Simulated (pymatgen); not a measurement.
# What a change of the lattice constants does to the lines of CrO₂

CrO₂, tetragonal, space group P4₂/mnm (No. 136), with a = 4.421 Å and c = 2.917 Å. Kinematic patterns for X-rays of 1 Å, computed for this cell and for copies with all axes scaled by +0.5 % and +2.0 %.

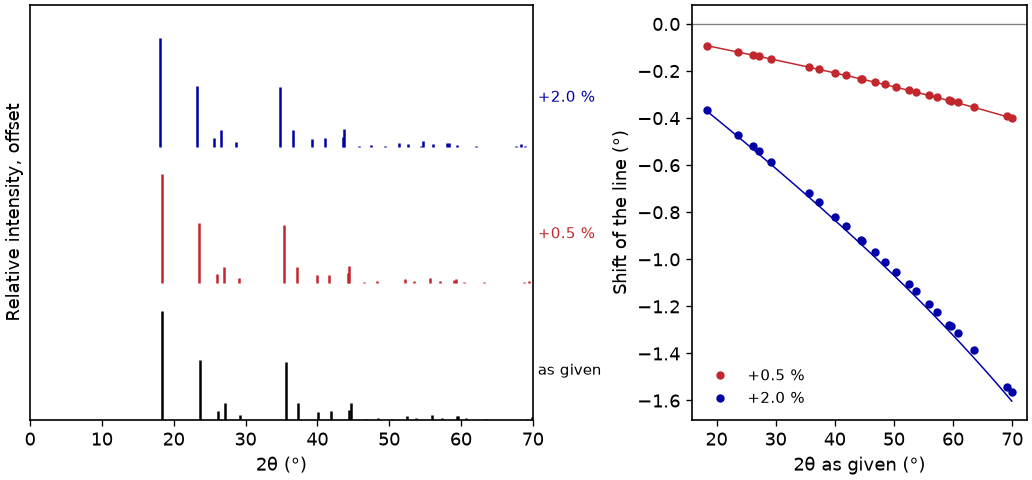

When every axis grows by 2.0 %, (110) at 18.41° moves by −0.36° and (213) at 69.93° by −1.56°. Differentiating Bragg's law gives Δ(2θ) = −2 tan θ · Δd/d (the curves on the right), so the same strain shifts lines at high angles most. That's why lattice constants are best taken from them.

What the underlying runs cost (pymatgen, X-ray powder pattern, CrO2): 3 runs, 1.5 s each, on 1 thread of Arm Neoverse V1, shared host.
